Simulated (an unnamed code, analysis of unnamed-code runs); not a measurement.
# Charge state −1 of F_N in AlN (F-43m), part 2 of 2

Wanted: the geometry of F_N at charge −1 in AlN (F-43m), and the states that it brings. We take a cell of 54 host atoms with 1 N taken out and 1 F put in.

unnamed code; plane-wave PAW DFT, PBE; relaxation and single points of a defect supercell at fixed charge in a uniform background.

So far: The structure; Geometry, PBE.

### Step 2. Geometry, PBE (continued)

Level of this step: plane-wave PAW DFT, PBE; relaxation of all atoms of a defect supercell at fixed charge in a uniform background; PAW set soft_1 (unnamed code).

Step by step:

| step | energy less that of the first step (eV) | largest force component (eV/Å) |
| --- | --- | --- |
| 1 | 0.0000 | 3.0384 |
| 2 | -1.5277 | 1.6198 |
| 3 | -2.2954 | 0.6629 |
| 4 | -2.6937 | 0.6234 |
| 5 | -2.7760 | 0.8288 |
| 6 | -2.8768 | 0.1894 |
| 7 | -2.9064 | 0.3508 |
| 8 | -2.9606 | 0.3356 |
| 9 | -3.0195 | 0.4984 |
| 10 | -3.0674 | 0.5972 |
| 11 | -3.1240 | 0.1251 |
| 12 | -3.1158 | 0.3005 |
| 13 | -3.1300 | 0.0597 |
| 14 | -3.1308 | 0.0359 |
| 15 | -3.1310 | 0.0090 |
| 16 | -3.1310 | 0.0090 |

Relaxation step 12 was tried and not accepted.

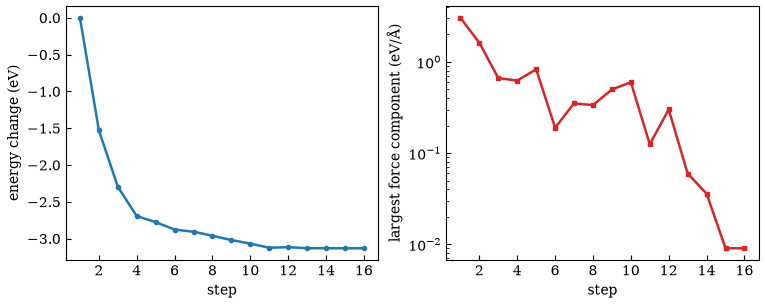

Energy and largest force along the relaxation.

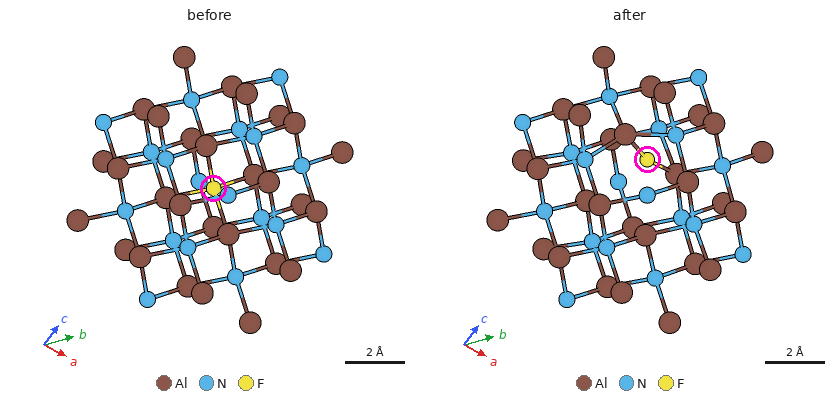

Before and after: the atoms that start within 5 Å of the centre. F28, which moves most, is ringed if it is among them.

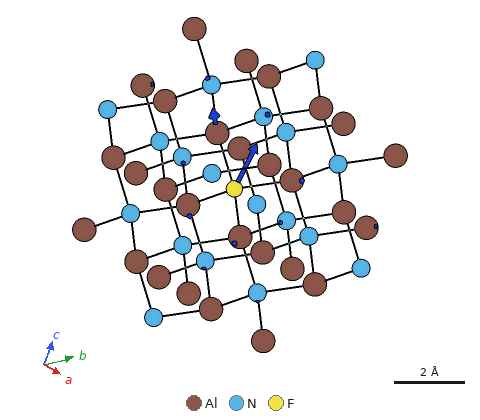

Displacements in the relaxation from the typed sites near the centre, exaggerated, the mean shift taken out; the longest in the cell stands for 1.06 Å.

The atoms that moved most (Å, from the sites as typed, ahead of the random displacement, the mean shift of all atoms taken out):

| atom | dx | dy | dz | length |
| --- | --- | --- | --- | --- |
| F28 | 1.057 | 0.091 | -0.089 | 1.064 |
| Al29 | 0.295 | 0.236 | -0.236 | 0.446 |
| Al45 | -0.095 | -0.086 | -0.032 | 0.132 |
| Al27 | -0.095 | 0.032 | 0.086 | 0.132 |
| Al33 | 0.057 | -0.084 | 0.084 | 0.132 |
| N12 | 0.047 | -0.045 | -0.093 | 0.113 |
| N30 | 0.047 | 0.093 | 0.045 | 0.113 |
| N44 | -0.064 | -0.020 | 0.038 | 0.077 |

The largest force component ends at 0.0090 eV/Å, within the tolerance of 0.01 eV/Å. The energy fell by 3.13 eV, counted from the randomly displaced start.

Neighbours of F28 at the end:

| atom | distance (Å) |
| --- | --- |
| Al29 | 1.795 |
| Al33 | 1.806 |
| N30 | 2.509 |
| N12 | 2.510 |
| N34 | 2.601 |
| N16 | 2.602 |
| Al45 | 2.696 |
| Al27 | 2.697 |
| Al35 | 2.717 |
| Al17 | 2.718 |

### Step 3. Single point on the relaxed structure

The relaxed structure is kept and the sampling changed to a 2×2×2 shifted mesh. This run also reports how far each state near the gap is spread, and the spin density at the nuclei.

The sampling is now a 2×2×2 shifted mesh.

qm1_M1.point/input.yaml reads:

```yaml
crystal:
  checkpoint: "../qm1_M1.relax_smeared.run"
  host: checkpoint
total_charge: -1
basis:
  ecutwfc: 420
  xc_grid: 2
hamiltonian:
  xc: pbe
  pseudopotentials: { kind: paw, paw: { folder: soft_1 } }
kpoints:
  mp_grid: { grid: [2, 2, 2], shift: [0.5, 0.5, 0.5] }
magnetization:
  spin_polarized: true
  initial_magnetization: 1
  spin_locking: { lock_magnetization: hard }
scf:
  occupations: { method: fermi_dirac, width: 0.01 }
  max_iter: 80
output:
  forces: true
  eigenvalues: true
  charged_corrections:
    epsilon: 4.64
    static_epsilon: 8.51
    defect_position: [0.416667, 0.416667, 0.416667]
  eigenstates: { localisation: true }
  populations: true
  efg: {}
  band_densities: [{ bands: [v1, v1] }, { bands: [c1, c1] }]
  write_density: true
  write_potential: true
  volumetric_format: npy
checkpoint:
  read: "../qm1_M1.relax_smeared.run"
  write: "../qm1_M1.point.run"
  compress: false
  write_wavefunctions: false
  write_every: 100000
```

Run with:

```console
dft run input.yaml --threads 4 --pin off --max-ram 7536MiB --backend cpu --events-out ev --progress --plain --runs-dir out
```

Numbers of over 12 decimals in the logs are rounded to 6 here.

The log of the run:

```text
[...]
crystal.checkpoint: the structure is that of <dir>, a `relax` run, at its step 16: its result, under pbe at a charge of -1 e; 54 atoms read, 0 with a starting moment; crystal.structure_sha256 for this input is
[...]
Crystal: 54 atoms, lattice volume = 575.972 Å³
Basis set: ecut = 420 eV, 11191 PW (Γ), exchange–correlation on 128×128×128 points (8 copies of the dense FFT grid, shifted against one another)
Bands: 164, of which v1, the nominal top of the filled ones, is band 110 counted from 1 (109 counted from 0)
Symmetry: 1 space group operations
[...]
k-points: 4 of 8 (time reversal used)
[...]
Starting moments: Σ|m| = 1 μB on 54 of 54 sites; this step starts from the density that it was given
[...]
SCF iter  10: F=-25362.958093 eV  HF=-25362.958093 eV  |F-HF|=3.64e-11  |Δ(HF+E_count)|=   2.30e-9  Δρ=1.50e-7 (↑1.34e-7 ↓1.50e-7)  dr2=2.67e-10  dr2_m=4.82e-11  M=1.000 μB ∫|m|=1.051 μB  ethr=1.04e-12  ⟨swp⟩=6.0  Hψ=4844  notcnv=0
SCF 1 converged in 10 iterations: F = -25362.958093 eV  dr2 = 2.67e-10
[...]
SCF converged after 10 iterations
Stability checked in part: among states of this total moment the steps that led to this state did not find it unstable. No probe was made; neither looks for a lower state of another moment (fixed_total_moment; see scf.lower_state_search)
Magnetization: 1.0000 μB (110.0000 up, 109.0000 down)
Absolute magnetization: 1.0523 μB (∫|ρ↑−ρ↓|, with the PAW one-centre terms)
[...]
Per-site moments (μB) at R_I (Å): [(0.00189478, 0.778712), (0.015671, 0.774088), (0.0020398, 0.774088), [... 51 left out ...]
Free energy (F): -25362.958093 eV
[...]
Internal energy: -25362.958093 eV  (E = F + TS)
E sigma→0 (E₀):  -25362.958093 eV
Fermi energy:    10.247807 (↑ 10.415012, ↓ 9.773937) eV
[...]
--- Forces (eV/Å), atoms counted from 1 ---
  atom   1  Al    -0.05699397    -0.05931435    -0.01680324
  atom   2  N     -0.02811940    -0.04164345     0.14458525
  [... 7 atoms left out ...]
  atom  10  N     -0.01165637    -0.00190276    -0.04480805
  [... 5 atoms left out ...]
  atom  16  N      0.01101744     0.10658124     0.01929000
  [... 7 atoms left out ...]
  atom  24  N      0.21584792    -0.03269408     0.04656521
  [... 2 atoms left out ...]
  atom  27  Al    -0.08172126     0.20304069     0.32582623
  atom  28  F     -0.11722292     0.03319299    -0.03959102
  atom  29  Al    -0.17648008    -0.22190198     0.22698641
  [... 3 atoms left out ...]
  atom  33  Al    -0.08421624    -0.02643898     0.02816195
  atom  34  N      0.01372446    -0.01960576    -0.10519690
  [... 10 atoms left out ...]
  atom  45  Al    -0.07932551    -0.32821307    -0.20599248
  atom  46  N     -0.01007945     0.05391845     0.00902560
  [... 8 atoms left out ...]
  max |Σ_I F_I| component: 9.61e-6 eV/Å
--- PAW observables at the nuclei: V_zz in 10²¹ V/m², potentials from the cell's mean, atoms counted from 1 ---
  [... 18 lines on atoms farther from the defect left out ...]
  atom  10  N  V_zz =    +1.058262   η = 0.1267   by run symmetry: allowed
            electrostatic potential = -516.180384 V   contact ρ = 1415.008534 e/Å³   contact ρ_s (e/Å³): all electrons +0.078269, valence +0.077185
  [... 10 lines on atoms farther from the defect left out ...]
  atom  16  N  V_zz =    -1.249485   η = 0.3066   by run symmetry: allowed
[...]
atom  24  N  V_zz =    +0.553809   η = 0.4284   by run symmetry: allowed
[...]
atom  27  Al V_zz =    +1.496826   η = 0.6522   by run symmetry: allowed
[...]
atom  28  F  V_zz =   +10.954728   η = 0.0924   by run symmetry: allowed
[...]
atom  29  Al V_zz =    +3.615452   η = 0.2418   by run symmetry: allowed
[...]
atom  33  Al V_zz =    +4.285015   η = 0.0959   by run symmetry: allowed
[...]
atom  34  N  V_zz =    -1.247115   η = 0.3231   by run symmetry: allowed
[...]
atom  45  Al V_zz =    +1.507472   η = 0.6581   by run symmetry: allowed
[...]
atom  46  N  V_zz =    +1.050911   η = 0.1250   by run symmetry: allowed
[...]
--- Charged-cell corrections in eV (Makov–Payne, q = -1.000 e, ε = 4.640 of the electrons, 8.510 with the ions) ---
[...]
E_corr1          = +0.538654  (monopole, q²α_M/2εL)
  F Makov-Payne    = n/a  (the rows are of the electrons' constant alone; dft place-levels tells what screens the charge)
[...]
--- Band table (eV; the first three rows and the last of 8) ---
[...]
[... further k-points left out ...]
--- Löwdin populations: 54 sites ---
  site symbol       q [e]    m [muB]
     0     Al      1.9634     0.0163
     1      N      6.0041     0.0236
  [... 7 atoms left out ...]
     9      N      5.9761     0.0024
  [... 5 atoms left out ...]
    15      N      6.0100     0.0029
  [... 7 atoms left out ...]
    23      N      5.9994     0.0242
  [... 2 atoms left out ...]
    26     Al      2.2708     0.0133
    27      F      7.4552     0.0023
    28     Al      1.9886     0.1545
  [... 3 atoms left out ...]
    32     Al      1.9616     0.0068
    33      N      6.0098     0.0025
  [... 10 atoms left out ...]
    44     Al      2.2697     0.0099
    45      N      5.9758     0.0016
  [... 8 atoms left out ...]
  spilling = 0.007762 (of n_electrons = 219.000000)
--- Band densities, each state counted as filled ---
  window                                       electrons  max residual (eV)  cut levels
  bands: [v1, v1]                    1.000000 + 1.000000             2.7e-4           0
  bands: [c1, c1]                    1.000000 + 1.000000             2.4e-4           0
```

It took 81 s on 4 threads of Arm Neoverse V1, shared host; peak memory 2.2 GiB; 5.1 min of CPU time.

In the SCF lines HF is the Harris–Foulkes energy and dr2 the Hartree energy of the density residual, in eV; the loop may stop once dr2 is under the threshold and the program's other checks hold. Hψ counts applications of the Hamiltonian.

Under PBE at a 2×2×2 shifted mesh the largest force component on this structure is 0.33 eV/Å, so it isn't at rest in these settings.

States next to the filling edge at the first k-point, on the run's own zero (eigenstates.tsv). The participation number counts the atoms that a state is spread over, of 54; bands count from 0.

| spin | band | energy (eV) | occupation | participation | largest share on | share |
| --- | --- | --- | --- | --- | --- | --- |
| down | 103 | 6.392 | 1.00 | 29.8 | N34 | 0.06 |
| down | 104 | 6.425 | 1.00 | 27.2 | N44 | 0.08 |
| down | 105 | 6.471 | 1.00 | 23.1 | N12 | 0.10 |
| down | 106 | 6.619 | 1.00 | 27.0 | N26 | 0.08 |
| down | 107 | 6.635 | 1.00 | 29.6 | N48 | 0.06 |
| down | 108 | 8.929 | 1.00 | 8.8 | Al45 | 0.21 |
| down | 109 | 10.854 | 0.00 | 30.5 | Al29 | 0.10 |
| down | 110 | 11.109 | 0.00 | 38.2 | Al45 | 0.08 |
| down | 111 | 11.204 | 0.00 | 48.8 | Al33 | 0.04 |
| down | 112 | 11.267 | 0.00 | 43.7 | Al27 | 0.05 |
| down | 113 | 11.674 | 0.00 | 37.1 | Al45 | 0.07 |
| up | 104 | 6.417 | 1.00 | 26.9 | N44 | 0.08 |
| up | 105 | 6.461 | 1.00 | 23.6 | N12 | 0.09 |
| up | 106 | 6.612 | 1.00 | 26.5 | N26 | 0.08 |
| up | 107 | 6.628 | 1.00 | 29.2 | N48 | 0.06 |
| up | 108 | 8.896 | 1.00 | 8.9 | Al45 | 0.21 |
| up | 109 | 10.096 | 1.00 | 15.4 | Al29 | 0.17 |
| up | 110 | 11.038 | 0.00 | 36.5 | Al45 | 0.09 |
| up | 111 | 11.134 | 0.00 | 47.1 | Al33 | 0.04 |
| up | 112 | 11.200 | 0.00 | 44.9 | Al33 | 0.05 |
| up | 113 | 11.583 | 0.00 | 41.2 | Al45 | 0.06 |
| up | 114 | 11.659 | 0.00 | 45.7 | Al27 | 0.05 |

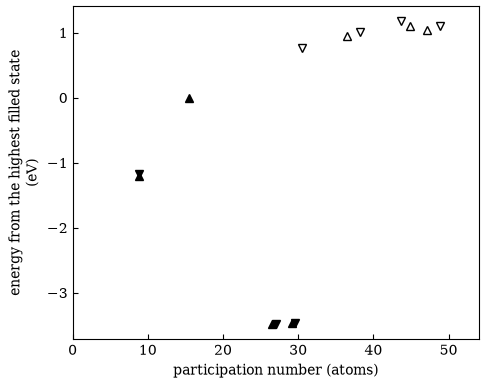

States next to the filling edge at the first k-point: energy against spread. Filled marks are occupied, open marks empty; triangles up and down are the spins.

Under PBE at the first k-point of a 2×2×2 shifted mesh, the highest filled state is spin up, spread over 15 of 54 atoms, and the lowest empty one, 0.76 eV above it, is spin down, spread over 30 of 54 atoms.

Valence electrons by atom (Löwdin), nearest atoms first, with the excess over far atoms of the same element, which can also hold differences between inequivalent host sites (the log counts sites from 0):

| atom | distance from the centre (Å) | electrons | excess |
| --- | --- | --- | --- |
| F28 | 1.06 | 7.455 | - |
| Al27 | 1.90 | 2.271 | 0.294 |
| Al45 | 1.90 | 2.270 | 0.293 |
| Al33 | 2.03 | 1.962 | -0.015 |
| Al29 | 2.35 | 1.989 | 0.012 |
| N10 | 3.05 | 5.976 | -0.025 |
| N46 | 3.06 | 5.976 | -0.025 |
| N24 | 3.10 | 5.999 | -0.002 |

The atoms' spheres hold 0.19 of the 1 μB, none over 0.02 μB.

Isotropic hyperfine couplings from the contact spin densities (Fermi contact term with core polarisation, no dipolar part), the largest:

| atom | isotope | distance from the centre (Å) | contact spin density (e/Å³) | A (MHz) |
| --- | --- | --- | --- | --- |
| Al29 | 27Al | 2.35 | 0.573 | 99.0 |
| N30 | 14N | 3.21 | 0.381 | 18.2 |
| N12 | 14N | 3.21 | 0.374 | 17.9 |
| N24 | 14N | 3.10 | 0.311 | 14.9 |
| N8 | 14N | 5.37 | 0.295 | 14.1 |
| N2 | 14N | 5.36 | 0.290 | 13.9 |
| Al27 | 27Al | 1.90 | 0.0785 | 13.6 |
| N20 | 14N | 5.36 | 0.281 | 13.4 |
| Al45 | 27Al | 1.90 | 0.0512 | 8.8 |
| Al41 | 27Al | 3.65 | 0.0460 | 8.0 |

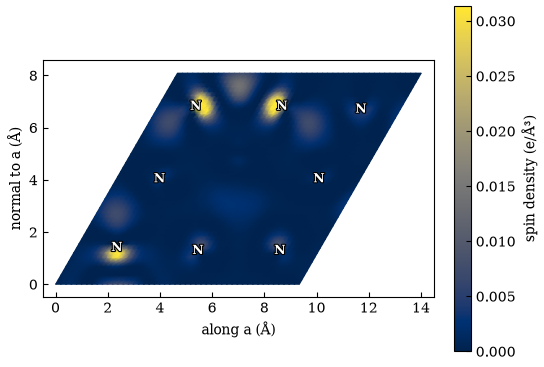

Spin density in the ac plane at fractional y = 0.417, through the centre, with atoms of N within 0.45 Å of it.

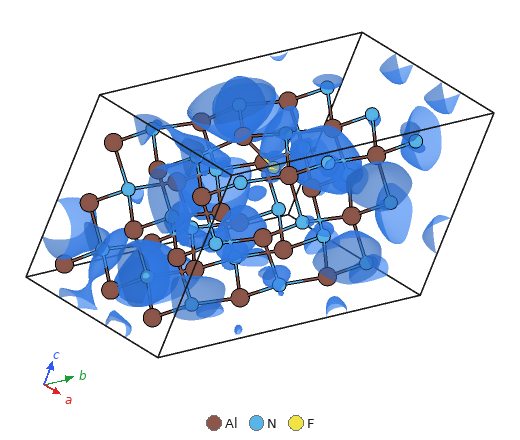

Surface of spin density = 0.0022 e/Å³, which holds about 70 % of the integral of its size.

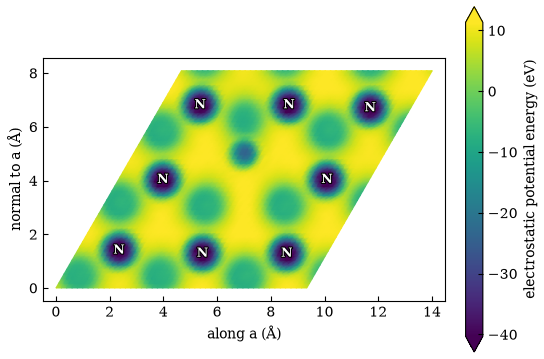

Electrostatic potential energy in the ac plane at fractional y = 0.417, through the centre, with atoms of N within 0.45 Å of it. With pseudopotentials it is smooth inside the atoms' cores, unlike the true potential.

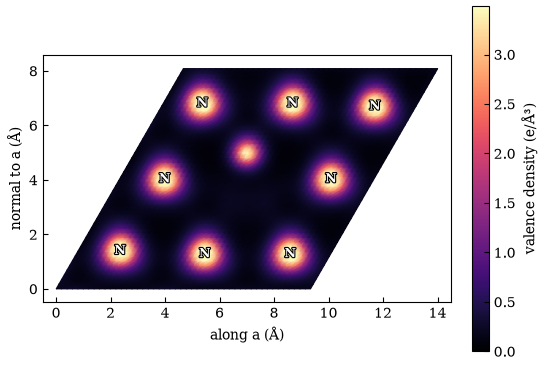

Valence density in the ac plane at fractional y = 0.417, through the centre, with atoms of N within 0.45 Å of it. It is the smooth field of the valence electrons, not physical close to the nuclei.

From the caveats of place-levels on the PBE run of this state at a 2×2×2 shifted mesh, each cut to its opening words:

- charge −1 (1 μB): it parts from the run at its places by a charge that spreads by about 1.7 Å along one vector (1.3 Å or more is wide), by its potential at epsilon 4.64, taken [...]
- charge −1 (1 μB): its alignment with the host at atomic sites is doubtful: the mean over the far sites moves by +0.0652 eV from their farther parts to their nearer, more than [...]
- charge −1 (1 μB): the host's ions (past the first shell or, of a walk that freed a part, those that it held) aren't shown at rest: they stand up to 0.121 Å off their sites, 1.13 [...]

### Step 4. Outcome

| Quantity | Value |
| --- | --- |
| charge | −1 |
| total moment | 1.00 μB, locked in the input |
| energy gained in the first finished relaxation of this state as set up | 3.13 eV, from the randomly displaced start |
| largest displacement from the ideal sites | 1.06 Å |
| neighbours of F28 | Al 1.80, Al 1.81, N 2.51, N 2.51, N 2.60, N 2.60 Å |
| move of F28 off its site | 1.06 Å |
| highest filled state at the first k-point | spin up, spread over 15 of 54 atoms |
| lowest empty state at the first k-point | 0.76 eV above it, spin down, spread over 30 of 54 atoms |

**Reading.** At charge −1 the cell relaxes by 3.13 eV from its start (a figure that depends in part on that start) in its first finished relaxation; after the last one (PBE) atoms stand up to 1.06 Å from the ideal sites; at the first k-point the highest filled state is spread over 15 of 54 atoms and the lowest empty one lies 0.76 eV above it. place-levels (PBE) holds charge −1 at 1 μB. The energy fell by 3.131 eV from the randomly displaced start; against the sites as typed, F28 ends farthest off, by 1.06 Å, once the mean shift is taken out. F28 ends 1.06 Å from where it was put, so the defect's name tells the start alone. Against a neutral run at the same places, place-levels reads the difference in charge as wide (1.70 Å where it is widest against the cell, wide from 1.32 Å); the carrier so read can be that of either run. Under PBE the spin or a carrier reads as spread out; as far as it is, those hyperfine couplings shrink as the cell grows and aren't those of a centre alone. Limits: PBE makes the gap too small and tends to spread out bound carriers; force components of up to 0.33 eV/Å remain in a run at the final settings.

[Logs are printed without paths, hosts, clocks, repeated set-up lines and the standing remarks that a program may print on its own settings, such as how far it seeks lower states.]

[Hosts, paths, dates, database ids (printed as entryN), source tags and the programs' standing remarks are cut or masked in the printed files.]

[A defect's name tells the site on which it was built; relaxed atoms can leave that site.]

[For some hosts the program warned that the k-mesh of the response run may be too coarse for force constants and the static dielectric constant; such warnings are not shown here.]
